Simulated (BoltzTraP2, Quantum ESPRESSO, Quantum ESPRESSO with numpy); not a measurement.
# AlAs: band edges, effective masses and transport, part 4 of 4

Aim: where do the bands of AlAs have their extrema, how heavy are electrons and holes, and what Seebeck coefficient follows?

Quantum ESPRESSO 7.5; DFT PBE, scalar-relativistic, plane waves, PseudoDojo norm-conserving pseudopotentials.

So far, gap on the ground-state mesh (eV): step 2 (a first look on a coarse mesh) 1.44; step 3 (ground state) 1.44.

## 6. Boltzmann transport at constant relaxation time

Boltzmann transport with one relaxation time: doping only moves the chemical potential, and τ drops out of the Seebeck and Hall coefficients.

This step: DFT PBE, scalar-relativistic, plane waves, PseudoDojo norm-conserving pseudopotentials (Quantum ESPRESSO with numpy post-processing).

Numbers from this step:

| Property | Result |
| --- | --- |
| hole density-of-states mass at 300 K | 1.92 m_e, all valleys |
| electron density-of-states mass at 300 K | 0.774 m_e, all valleys; rough where light |
| gap used | 1.439 eV |

Rigid bands, constant relaxation time; rows that the mesh does not resolve are left out; x, y and z agree. Transport, by row, the first 40 of 48 rows:

| T (K) | doping (cm^-3, + holes) | mu - E_VBM (eV) | S x (uV/K) | sigma/tau x (1/(Ω m s)) | kappa_e/tau x (W/(m K s)) | S² sigma/tau x (W/(m K² s)) | R_H, B along z (cm³/C) | Lorenz number (1e-8 V²/K²) | conductivity mass (m_e) | minority/majority carriers | mean S with tau ~ 1/DOS (uV/K) |
| --- | --- | --- | --- | --- | --- | --- | --- | --- | --- | --- | --- |
| 300 | -1.00e21 | 1.839 | -29 | 6.54e19 | 4.76e14 | 5.49e10 | -0.00443 | 2.43 | 0.431 | 8.40e-33 | -11.7 |
| 300 | -3.00e20 | 1.634 | -53.9 | 2.23e19 | 1.56e14 | 6.47e10 | -0.0178 | 2.33 | 0.379 | 7.80e-29 | -28.1 |
| 300 | -1.00e20 | 1.532 | -100.4 | 8.02e18 | 5.15e13 | 8.09e10 | -0.0556 | 2.14 | 0.351 | 1.20e-26 | -65.8 |
| 300 | -3.00e19 | 1.469 | -179.3 | 2.49e18 | 1.46e13 | 8.01e10 | -0.187 | 1.95 | 0.339 | 4.70e-25 | -136.7 |
| 300 | -1.00e19 | 1.431 | -265.4 | 8.40e17 | 4.73e12 | 5.91e10 | -0.562 | 1.88 | 0.336 | 6.20e-24 | -218.7 |
| 300 | -3.00e18 | 1.396 | -365.9 | 2.53e17 | 1.40e12 | 3.39e10 | -1.87 | 1.85 | 0.334 | 7.90e-23 | -317.5 |
| 300 | -1.00e18 | 1.367 | -459.6 | 8.44e16 | 4.65e11 | 1.78e10 | -5.62 | 1.84 | 0.334 | 7.40e-22 | -410.7 |
| 300 | -1.00e17 | 1.306 | -657.6 | 8.44e15 | 4.64e10 | 3.65e9 | -56.2 | 1.83 | 0.334 | 7.50e-20 | -608.5 |
| 300 | 1.00e17 | 0.1681 | 783.9 | 5.99e15 | 2.93e10 | 3.68e9 | 58.9 | 1.63 | 0.47 | 7.50e-20 | 744.6 |
| 300 | 1.00e18 | 0.1085 | 585.5 | 5.99e16 | 2.93e11 | 2.05e10 | 5.88 | 1.63 | 0.47 | 7.50e-22 | 546.3 |
| 300 | 3.00e18 | 0.0799 | 490.9 | 1.80e17 | 8.81e11 | 4.33e10 | 1.96 | 1.63 | 0.47 | 8.30e-23 | 452.1 |
| 300 | 1.00e19 | 0.0479 | 387.4 | 6.00e17 | 2.95e12 | 9.00e10 | 0.585 | 1.64 | 0.47 | 7.20e-24 | 349.9 |
| 300 | 3.00e19 | 0.0172 | 293.5 | 1.80e18 | 8.99e12 | 1.55e11 | 0.193 | 1.66 | 0.469 | 7.30e-25 | 258.9 |
| 300 | 1.00e20 | -0.0221 | 192.9 | 5.99e18 | 3.15e13 | 2.23e11 | 0.056 | 1.75 | 0.471 | 4.80e-26 | 164.2 |
| 300 | 3.00e20 | -0.0738 | 110.6 | 1.73e19 | 1.04e14 | 2.12e11 | 0.0176 | 2.01 | 0.488 | 2.20e-27 | 84 |
| 300 | 1.00e21 | -0.179 | 54.8 | 5.22e19 | 3.62e14 | 1.57e11 | 0.0049 | 2.31 | 0.54 | 1.10e-29 | 34.7 |
| 600 | -1.00e21 | 1.832 | -58.2 | 6.51e19 | 9.35e14 | 2.20e11 | -0.00437 | 2.39 | 0.433 | 8.20e-17 | -25.2 |
| 600 | -3.00e20 | 1.621 | -103.6 | 2.18e19 | 2.86e14 | 2.34e11 | -0.0174 | 2.19 | 0.388 | 1.60e-14 | -60.9 |
| 600 | -1.00e20 | 1.507 | -171.5 | 7.70e18 | 9.26e13 | 2.26e11 | -0.0544 | 2.01 | 0.366 | 4.30e-13 | -123.1 |
| 600 | -3.00e19 | 1.423 | -264 | 2.37e18 | 2.70e13 | 1.65e11 | -0.184 | 1.9 | 0.357 | 7.40e-12 | -212.4 |
| 600 | -1.00e19 | 1.359 | -355.3 | 7.95e17 | 8.92e12 | 1.00e11 | -0.553 | 1.87 | 0.354 | 7.60e-11 | -302.4 |
| 600 | -3.00e18 | 1.294 | -457.8 | 2.39e17 | 2.67e12 | 5.01e10 | -1.84 | 1.86 | 0.353 | 8.90e-10 | -404.4 |
| 600 | -1.00e18 | 1.237 | -552.1 | 7.98e16 | 8.88e11 | 2.43e10 | -5.53 | 1.85 | 0.353 | 8.10e-9 | -498.6 |
| 600 | -1.00e17 | 1.117 | -750.4 | 7.98e15 | 8.87e10 | 4.49e9 | -55.3 | 1.85 | 0.353 | 8.10e-7 | -696.8 |
| 600 | 1.00e17 | 0.3926 | 862.9 | 5.66e15 | 5.83e10 | 4.22e9 | 53.7 | 1.71 | 0.498 | 8.20e-7 | 824.6 |
| 600 | 1.00e18 | 0.2735 | 664.5 | 5.66e16 | 5.82e11 | 2.50e10 | 5.37 | 1.71 | 0.498 | 8.10e-9 | 626.2 |
| 600 | 3.00e18 | 0.2165 | 569.9 | 1.70e17 | 1.75e12 | 5.52e10 | 1.79 | 1.72 | 0.498 | 9.00e-10 | 531.7 |
| 600 | 1.00e19 | 0.1536 | 466.3 | 5.66e17 | 5.84e12 | 1.23e11 | 0.536 | 1.72 | 0.498 | 8.00e-11 | 428.2 |
| 600 | 3.00e19 | 0.0951 | 372.2 | 1.69e18 | 1.76e13 | 2.35e11 | 0.178 | 1.73 | 0.499 | 8.60e-12 | 334.4 |
| 600 | 1.00e20 | 0.0267 | 270.6 | 5.60e18 | 5.98e13 | 4.10e11 | 0.0528 | 1.78 | 0.503 | 6.90e-13 | 233.4 |
| 600 | 3.00e20 | -0.0475 | 182.7 | 1.64e19 | 1.86e14 | 5.48e11 | 0.0171 | 1.89 | 0.514 | 5.50e-14 | 146.4 |
| 600 | 1.00e21 | -0.1677 | 102.9 | 5.14e19 | 6.52e14 | 5.45e11 | 0.00483 | 2.11 | 0.548 | 1.60e-15 | 71.2 |
| 900 | -1.00e21 | 1.818 | -88 | 6.47e19 | 1.41e15 | 5.00e11 | -0.0043 | 2.41 | 0.436 | 2.40e-11 | -40.5 |
| 900 | -3.00e20 | 1.598 | -146.5 | 2.12e19 | 4.13e14 | 4.55e11 | -0.0168 | 2.16 | 0.398 | 1.40e-9 | -92.6 |
| 900 | -1.00e20 | 1.467 | -223.3 | 7.38e18 | 1.34e14 | 3.68e11 | -0.0526 | 2.02 | 0.382 | 2.30e-8 | -166.3 |
| 900 | -3.00e19 | 1.356 | -320 | 2.26e18 | 3.97e13 | 2.31e11 | -0.178 | 1.96 | 0.375 | 3.10e-7 | -261.5 |
| 900 | -1.00e19 | 1.266 | -412.6 | 7.56e17 | 1.32e13 | 1.29e11 | -0.536 | 1.94 | 0.373 | 3.00e-6 | -353.6 |
| 900 | -3.00e18 | 1.17 | -515.6 | 2.27e17 | 3.97e12 | 6.04e10 | -1.79 | 1.94 | 0.372 | 3.40e-5 | -456.4 |
| 900 | -1.00e18 | 1.085 | -609.6 | 7.58e16 | 1.38e12 | 2.82e10 | -5.36 | 2.02 | 0.372 | 3.10e-4 | -550.7 |
| 900 | -1.00e17 | 0.9081 | -764.4 | 7.98e15 | 7.26e11 | 4.66e9 | -49.3 | 10.1 | 0.364 | 0.029 | -735.9 |

Mean of the diagonal. Table of Seebeck coefficient by p-type doping:

| p-type doping (cm^-3) | 300 K (μV/K) | 600 K (μV/K) | 900 K (μV/K) |
| --- | --- | --- | --- |
| 1.0e17 | 784 | 863 | 831 |
| 1.0e18 | 586 | 664 | 715 |
| 3.0e18 | 491 | 570 | 621 |
| 1.0e19 | 387 | 466 | 518 |
| 3.0e19 | 294 | 372 | 423 |
| 1.0e20 | 193 | 271 | 321 |
| 3.0e20 | 111 | 183 | 231 |
| 1.0e21 | 54.8 | 103 | 142 |

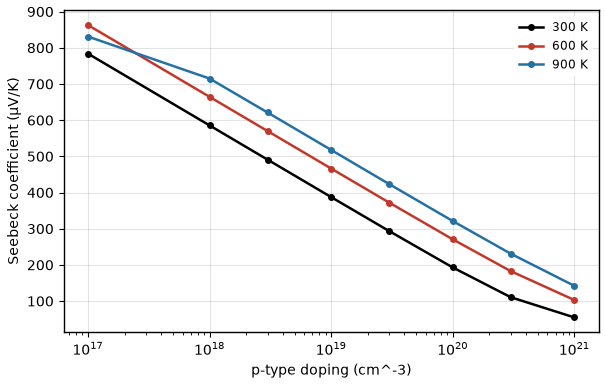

Seebeck coefficient against p-type doping.

Table of density of states by energy, zero at the valence-band maximum; read off at these points:

| energy (eV) | density of states (states/eV/cell) |
| --- | --- |
| -1.500 | 1.68 |
| -1.250 | 1.53 |
| -1.000 | 1.51 |
| -0.750 | 1.09 |
| -0.500 | 0.691 |
| -0.250 | 0.449 |
| 0.000 | 0.022 |
| 0.250 | 0 |
| 0.500 | 0 |
| 0.750 | 0 |
| 1.000 | 0 |
| 1.250 | 0 |
| 1.500 | 0.053 |
| 1.750 | 0.156 |
| 2.000 | 0.294 |
| 2.250 | 0.497 |
| 2.500 | 0.822 |
| 2.750 | 1.14 |
| 2.880 | 1.47 |

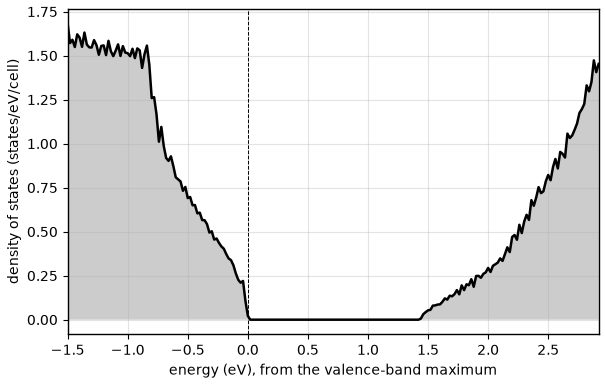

Density of states against energy.

Settings: bands on 20×20×20 points, 1607 star functions (5 a point), sums on 120×120×120; no shift of the gap.

The thermal density-of-states mass of electrons, 0.77 mₑ, agrees with 0.76 mₑ from the curvature and the valley count.

## 7. BoltzTraP2

BoltzTraP2 reads the same dense bands, as an independent check.

This step: DFT PBE, scalar-relativistic, plane waves, PseudoDojo norm-conserving pseudopotentials; rigid bands, constant relaxation time (BoltzTraP2 26.3.1).

On the command line:

```console
> btp2 -vv -n 8 interpolate -m 5 -e -0.1 -E 0.1 x.save
> btp2 -vv -n 8 integrate interpolation.bt2 300:1000:300
```

Numbers of over 12 decimals in the logs are rounded to 6 here.

The log of the run:

```text
[... loader messages cut ...]
INFO    │ successfully loaded a Quantum ESPRESSO calculation
INFO    │ Fermi energy: 0.238882
INFO    │ Number of independent second-order linear response tensors: 1
INFO    │ Nvalence (before BANDANA) = 18
INFO    │ BANDANA output
INFO    │ 6 0.034357 0.238882 True
INFO    │ 7 0.109604 0.238882 True
INFO    │ 8 0.135218 0.238882 True
INFO    │ 9 0.291777 0.398063 True
INFO    │ 10 0.323537 0.476534 True
INFO    │ Nvalence (after BANDANA chops off low and high lying bands) = 6.0
INFO    │ there are 256 irreducible k points in the input
INFO    │ 1280 irreducible k points have been requested
INFO    │ 48 unique rotations
INFO    │ 61440 total k points in the sphere
INFO    │ 1522 irreducible k points have been generated
INFO    │ the interpolation took 1.04 s
INFO    │ about to save the results to <dir>
INFO    │ saving the results took 0.155 s
INFO    │ successfully loaded a BT2 calculation
INFO    │ Fermi energy: 0.238882
INFO    │ sucessfully loaded interpolation.bt2
INFO    │ rebuilding the bands took 1.41 s
INFO    │ computing the DOS took 1.13 s
INFO    │ smoothing the DOS took 0.00151 s
INFO    │ Temperatures: [300. 600. 900.]
INFO    │ Fermi level from DFT: 0.238882
INFO    │ Refined Fermi level: 0.265346
INFO    │ Intrinsic chemical potential for each T: [0.26534559 0.26534559 0.26534559]
INFO    │ Chemical potentials: [0.06081323 0.06128778 0.06176234 0.06223689 0.06271144 0.063186
INFO    │  ...
INFO    │ computing the FD moments took 0.626 s
INFO    │ trace output file: interpolation.trace
INFO    │ conductivity/seebeck output file: interpolation.condtens
INFO    │ Hall coefficient output file: interpolation.halltens
INFO    │ JSON output file: interpolation.btj
```

The job ended after 12 s (8 threads of Arm Neoverse N1, shared host; peak memory 0.49 GiB; 13 s of CPU time).

Resolved: 1.6 or more steps of the interpolation mesh to the thermal or Fermi wavevector, and some 400 points in the thermal shell; interpolated between the rows of .condtens and .halltens to the stated doping; x, y and z agree. Transport, by row:

| T (K) | doping (cm^-3, + holes) | mu - E_VBM (eV) | S x (uV/K) | sigma/tau x (1/(Ω m s)) | kappa_e/tau x (W/(m K s)) | R_H xyz, B along z (cm³/C) | resolved by the mesh |
| --- | --- | --- | --- | --- | --- | --- | --- |
| 300 | -1.00e21 | 1.84 | -30 | 6.51e19 | 4.78e14 | -0.00439 | yes |
| 300 | -3.00e20 | 1.636 | -57.4 | 2.23e19 | 1.56e14 | -0.0178 | no |
| 300 | -1.00e20 | 1.532 | -98.5 | 7.94e18 | 5.06e13 | -0.0563 | no |
| 300 | -3.00e19 | 1.468 | -179.8 | 2.43e18 | 1.43e13 | -0.192 | no |
| 300 | -1.00e19 | 1.43 | -264 | 8.16e17 | 4.72e12 | -0.58 | no |
| 300 | -1.00e18 | 1.366 | -457 | 8.26e16 | 4.66e11 | -5.77 | no |
| 300 | 1.00e18 | 0.1085 | 587.8 | 5.98e16 | 2.82e11 | 5.71 | yes |
| 300 | 1.00e19 | 0.0479 | 389.4 | 6.01e17 | 2.85e12 | 0.57 | yes |
| 300 | 3.00e19 | 0.017 | 294.7 | 1.82e18 | 8.71e12 | 0.189 | yes |
| 300 | 1.00e20 | -0.0223 | 191.7 | 6.06e18 | 3.12e13 | 0.0559 | yes |
| 300 | 3.00e20 | -0.0736 | 110.8 | 1.72e19 | 1.06e14 | 0.0175 | no |
| 300 | 1.00e21 | -0.1789 | 55.5 | 5.21e19 | 3.64e14 | 0.00494 | no |
| 600 | -1.00e21 | 1.832 | -57.2 | 6.51e19 | 9.40e14 | -0.00437 | yes |
| 600 | -3.00e20 | 1.622 | -105.2 | 2.18e19 | 2.86e14 | -0.0173 | yes |
| 600 | -1.00e20 | 1.508 | -171.8 | 7.62e18 | 9.33e13 | -0.055 | no |
| 600 | -3.00e19 | 1.423 | -264 | 2.34e18 | 2.71e13 | -0.186 | yes |
| 600 | -1.00e19 | 1.359 | -355 | 7.83e17 | 8.95e12 | -0.562 | yes |
| 600 | -1.00e18 | 1.236 | -551.7 | 7.86e16 | 8.89e11 | -5.63 | yes |
| 600 | 1.00e18 | 0.2736 | 664.5 | 5.67e16 | 5.79e11 | 5.34 | yes |
| 600 | 1.00e19 | 0.1537 | 466.3 | 5.67e17 | 5.83e12 | 0.533 | yes |
| 600 | 3.00e19 | 0.0952 | 372.2 | 1.70e18 | 1.76e13 | 0.177 | yes |
| 600 | 1.00e20 | 0.0268 | 270.5 | 5.61e18 | 5.98e13 | 0.0526 | yes |
| 600 | 3.00e20 | -0.0474 | 182.7 | 1.64e19 | 1.87e14 | 0.0171 | yes |
| 600 | 1.00e21 | -0.1675 | 103.1 | 5.14e19 | 6.51e14 | 0.00481 | yes |
| 900 | -1.00e21 | 1.818 | -87.6 | 6.48e19 | 1.41e15 | -0.0043 | yes |
| 900 | -3.00e20 | 1.599 | -147.2 | 2.12e19 | 4.12e14 | -0.0167 | yes |
| 900 | -1.00e20 | 1.467 | -224 | 7.35e18 | 1.35e14 | -0.0529 | yes |
| 900 | -3.00e19 | 1.356 | -320.5 | 2.24e18 | 3.98e13 | -0.179 | yes |
| 900 | -1.00e19 | 1.266 | -413 | 7.50e17 | 1.32e13 | -0.54 | yes |
| 900 | -1.00e18 | 1.085 | -610 | 7.52e16 | 1.37e12 | -5.41 | yes |
| 900 | 1.00e18 | 0.4586 | 714.9 | 5.38e16 | 9.32e11 | 5.08 | yes |
| 900 | 1.00e19 | 0.2794 | 517.6 | 5.38e17 | 8.56e12 | 0.509 | yes |
| 900 | 3.00e19 | 0.1927 | 423.4 | 1.61e18 | 2.57e13 | 0.169 | yes |
| 900 | 1.00e20 | 0.0943 | 321.2 | 5.34e18 | 8.64e13 | 0.0505 | yes |
| 900 | 3.00e20 | -0.0052 | 230.9 | 1.58e19 | 2.64e14 | 0.0165 | yes |
| 900 | 1.00e21 | -0.1468 | 142.1 | 5.03e19 | 9.11e14 | 0.00472 | yes |

Where its mesh resolves the carriers it lies within 3 µV/K of the own sums, in the mean over directions.

## 8. Results

```
gap                                                      : 1.439 eV, indirect
valence-band maximum                                     : Γ
conduction-band minimum                                  : X
electron masses (mₑ)                                     : 0.242, 0.242, 0.838
electron valleys                                         : 3
hole masses along [100], from the top branch down (mₑ)   : 0.479, 0.479, 0.119
hole masses along [111], from the top branch down (mₑ)   : 1.21, 1.21, 0.0917
Seebeck coefficient at 300 K, n-type 1e19 cm⁻³ (x, y, z) : -265, -265, -265 µV/K
Seebeck coefficient at 300 K, p-type 1e19 cm⁻³ (x, y, z) : 387, 387, 387 µV/K
```

AlAs has an indirect gap of 1.44 eV at this level, from Γ to X, with conductivity masses of 0.32 mₑ (from the curvature) for electrons and 0.47 mₑ (thermal average) for holes. The conduction valley is strongly anisotropic: its heaviest mass is 3.5 times its lightest. The valence top is 3-fold degenerate, so holes have several branches whose masses depend on direction. Spin–orbit coupling, left out here, would split a branch off, which lowers the hole density of states and the p-type Seebeck coefficient. At 1e20 cm⁻³ and 300 K the power factor over τ is larger for holes, by a factor of 2.8; equal relaxation times are assumed, which favours heavy bands. BoltzTraP2 and the finer own interpolation differ by 0 µV/K in the median over 28 shared points, 2 at most. Between 1e17 and 1e18 cm⁻³ the Seebeck coefficient of holes falls by 198 µV/K, the (k/e) ln 10 = 198 µV/K a decade of a non-degenerate gas. Semilocal functionals usually give gaps that are too small, and light masses that are too light along with them. Spin–orbit coupling is left out, which can shift and split bands of the heavier elements.

[Launcher and loader lines and one remark on files are left out of these logs.]

[Logs are printed without paths, hosts, clocks, repeated set-up lines and the standing remarks that a program may print on its own settings, such as how far it seeks lower states.]

[Hosts, paths, dates, database ids (printed as entryN), source tags and the programs' standing remarks are cut or masked in the printed files.]
